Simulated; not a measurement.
# Atoms in NaSr₃IrO₆

NaSr₃IrO₆ (space group R3̄c, No. 167); a = 9.541 Å and c = 11.498 Å. Cell and atoms were relaxed with PBEsol.

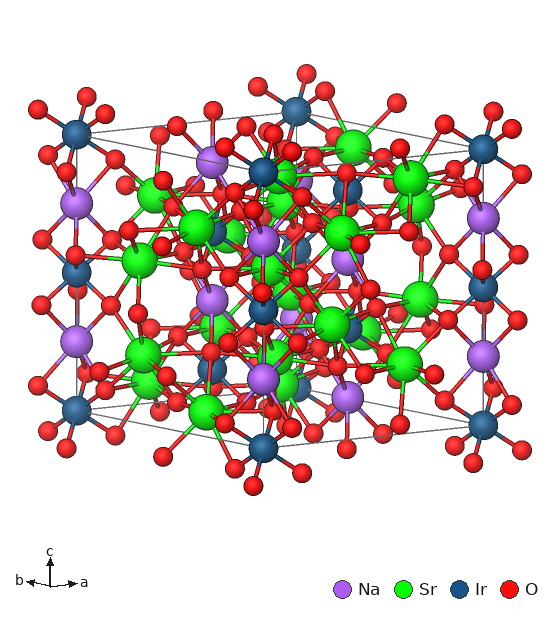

The frame is the conventional cell. Atoms beyond the cell are drawn where they complete the neighbours of those inside.

Each Na has six O neighbours, 2.36 Å away. Each Sr has eight O neighbours, six at 2.51–2.59 Å and two at 2.74 Å. Around each Ir lie six O, at the corners of a regular octahedron, 1.98 Å away. No two IrO₆ octahedra have an atom in common. Each O is bound to one Ir, one Na and four Sr. Taken together, the bonds run through the whole crystal in three dimensions.

With 6 formula units in a cell of 906.5 Å³ the density is 6.31 g/cm³.

Cost of the run (cell relaxation, PBEsol, NaSr3IrO6, 22 atoms, k-mesh 6×6×6, cutoff 420 eV): 15 s of wall time on 1 × NVIDIA GB200 with 32 threads of Arm Neoverse V2, shared host.
